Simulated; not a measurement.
## Run report: C2H8Ge (charge +1), single-point calculation

The run: single-point calculation of C2H8Ge, charge +1, multiplicity 2. Method and program: UKS PBE0-D4/def2-SVP.

The geometry comes from this level: B3LYP-D4/def2-SVP.

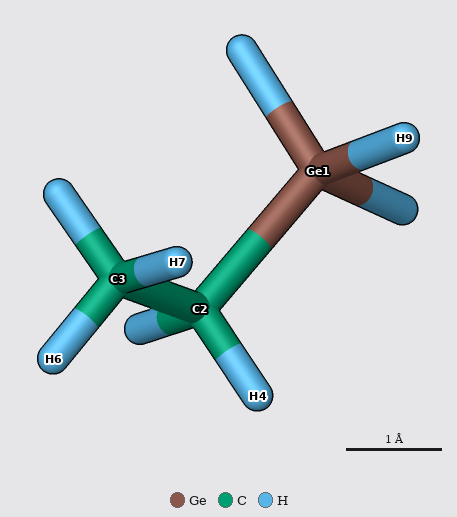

Fig. 1: The input geometry (stick view, seen at a tilt; atoms are numbered from 1 in the order of the input). Sticks mark near contacts. Bond lengths as drawn: C–C 1.53 Å, C–Ge 1.98 Å, C–H 1.10 Å and Ge–H 1.55 Å.

## The input
```yaml
crystal:
  periodic: [false, false, false]
  atoms:
    - {symbol: Ge, position_ang: [-0.312573, -0.430349, -1.429911]}
    - {symbol: C, position_ang: [-0.281665, -0.416675, 0.545033]}
    - {symbol: C, position_ang: [0.525429, 0.743539, 1.136476]}
    - {symbol: H, position_ang: [0.125701, -1.386186, 0.877608]}
    - {symbol: H, position_ang: [-1.328041, -0.383468, 0.892393]}
    - {symbol: H, position_ang: [0.515852, 0.723089, 2.239192]}
    - {symbol: H, position_ang: [1.580099, 0.707905, 0.816916]}
    - {symbol: H, position_ang: [0.122274, 1.720998, 0.823493]}
    - {symbol: H, position_ang: [1.132063, -0.465640, -1.979937]}
    - {symbol: H, position_ang: [-1.001417, 0.849042, -1.958392]}
    - {symbol: H, position_ang: [-1.077720, -1.662256, -1.962882]}
basis:
  gaussian: {orbitals: def2-SVP}
total_charge: 1
magnetization: {spin_polarized: true, initial_magnetization: 1}
hamiltonian: {xc: pbe0, dispersion: d4}
output: {orbitals: {seedname: orbitals}}
```

Run on 4 threads of Intel Xeon @ 2.50GHz, 180 GiB of memory available, shared host.

Launch command:
```bash
dft run in.yaml --threads 4 --pin off --events-out ev --progress --plain --max-ram 3916MiB
```

## Output
```
Functional definition: PBE0
  name "PBE0"
  cite "Adamo & Barone, J. Chem. Phys. 110, 6158 (1999) doi:10.1063/1.478522"
  cite "Perdew, Burke & Ernzerhof, Phys. Rev. Lett. 77, 3865 (1996) doi:10.1103/PhysRevLett.77.3865"
  parent pbe
  parameter a = 0.25
  parameter kappa = 0.804
  parameter beta = 0.06672455060314922
  exchange = (1 - a)*pbe_x(kappa = kappa, mu = beta*pi^2/3) + a*exact_x
  correlation = pbe_c(beta = beta)
1022 factors; integrals over basis functions are off by at most 1.6e-3 eV
mean field evaluation 1: about -58678.8798 eV, gradient 5.1e1 eV
mean field evaluation 2: about -58642.6087 eV, gradient 8.9e1 eV
mean field evaluation 4: about -58691.7260 eV, gradient 1.4e1 eV
mean field evaluation 8: about -58693.5270 eV, gradient 5.7e-1 eV
mean field evaluation 16: about -58693.6859 eV, gradient 3.7e-2 eV
mean field evaluation 32: about -58693.6860 eV, gradient 4.4e-5 eV
mean field -58693.68600119 eV, -2156.9531765343 hartree, gradient 4.5e-5 eV, S^2 0.752965; 2 other end points of the search recorded, 0 dependent functions left out
reference -58693.68602734 eV, -2156.9531774955 hartree; 26, 25 occupied and 74, 75 virtual orbitals, 1022 factors
Total energy: -58693.80613075 eV, -2156.9575912145 hartree
```

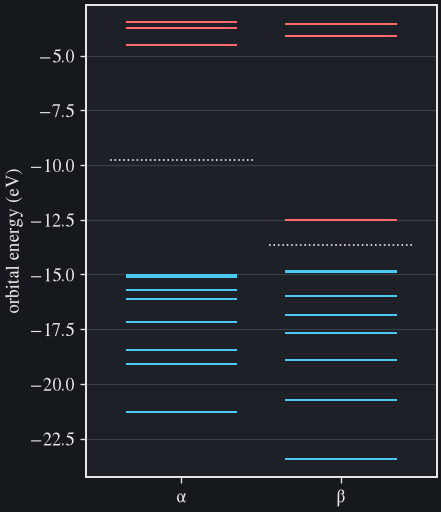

Fig. 2: Orbital energies near the frontier for α and β spins; the dotted line parts filled from empty levels, and levels within 0.02 eV of each other stand side by side. α: highest filled −15.04 eV, lowest empty −4.52 eV, 10.52 eV apart; β: highest filled −14.85 eV, lowest empty −12.50 eV, 2.35 eV apart.

## Summary

```tsv
quantity	value
outcome	converged
total energy	−58693.8061 eV
mean-field energy	−58693.6860 eV
dispersion energy	−0.1201 eV
⟨S²⟩	0.753
SCF solution under orbital rotations	stable
HOMO (either spin)	−14.85 eV
LUMO (either spin)	−12.50 eV
wall time	6 s (CPU time 20 s)
peak memory	0.29 GiB
```
